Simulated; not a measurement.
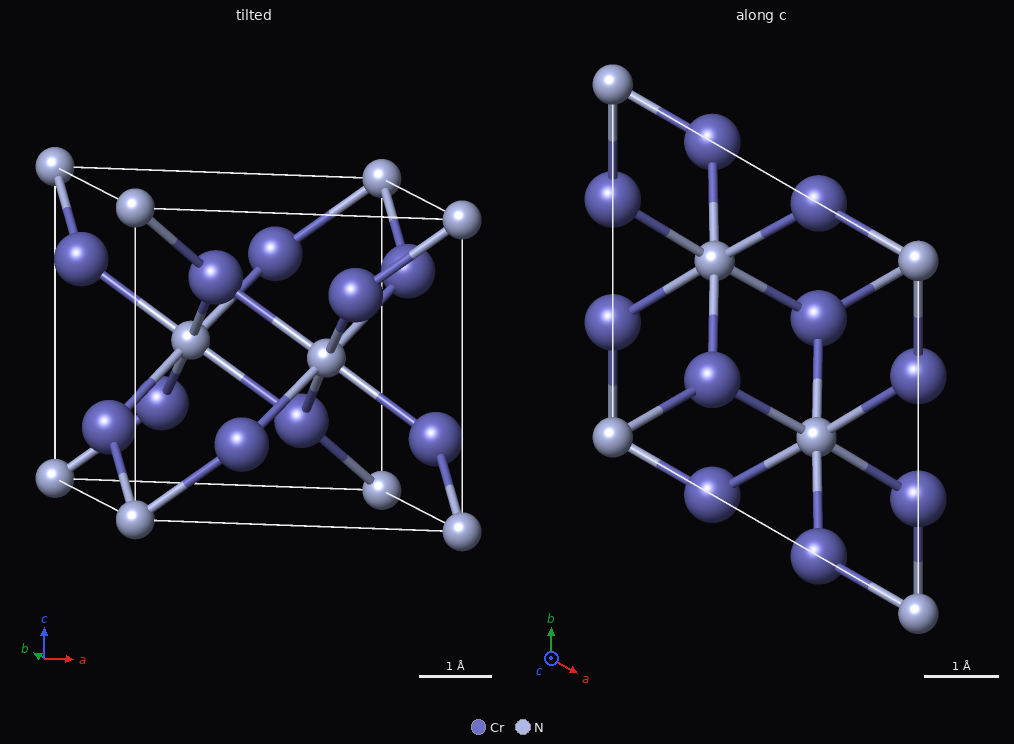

The crystal in a ball-and-stick representation, seen slightly off an axis and along the c axis. The conventional unit cell is outlined; an atom on or near a face, edge or corner is repeated at each equivalent position. Cell: a = 4.77 Å, b = 4.77 Å, c = 4.40 Å, α = 90.00°, β = 90.00°, γ = 120.00°.

The cell started as a measured structure from the Crystallography Open Database. Earlier steps of the study may have refined or changed the cell and positions. It went into a calculation with the program.

### Summary of the structure:

The solid is Cr2N. The atoms follow space group P-31m (No. 162); the Bravais lattice is primitive hexagonal. In the cell are 6 Cr, 3 N, which makes 3 formula units. The neighbours of Cr are three N at about 1.9 Å. Around each N lie six Cr in an octahedral arrangement at about 1.9 Å. Not all metal-metal contacts are counted. The bonds build a three-dimensional framework.

Level of theory and settings: DFT r2SCAN, scalar-relativistic, plane waves, PAW, an energy cutoff of 500 eV, k-point mesh 12×12×8, Gaussian smearing of 0.1 eV, no spin polarisation (a spin-restricted run, not always the ground state).

### Is it conducting or gapped at this level?

A metal: bands cross the Fermi level.

### What charge does Bader's analysis assign to each element?

Cr +0.81 e; N -1.68 to -1.58 e.

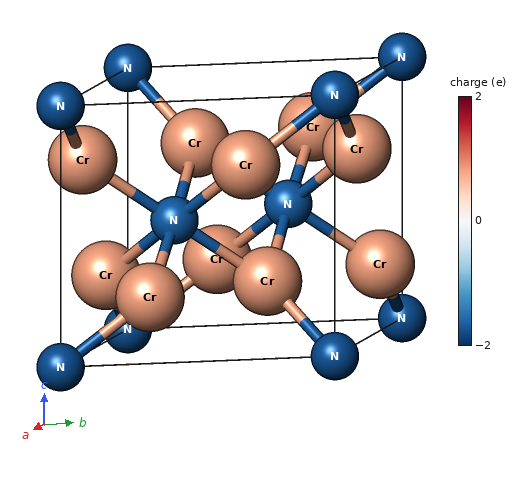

The atoms coloured by those charges. The run's cell of 9 atoms is drawn.

### Is this an equilibrium geometry for the method given?

No. The largest force is 0.07 eV/Å, on Cr. The pressure is -5.7 GPa, so the cell would contract.

Time and hardware: the r2SCAN single point behind this (9 atoms in its input) took 5.8 min on one thread of Intel Xeon at 2.7 GHz, with a peak memory of 1.5 GiB. Command: `dft run input.yaml --threads 1 --pin off --max-ram 2560MiB --backend cpu --events-out ev --progress --plain --runs-dir out`. The host was shared with other jobs. The program was a development build.
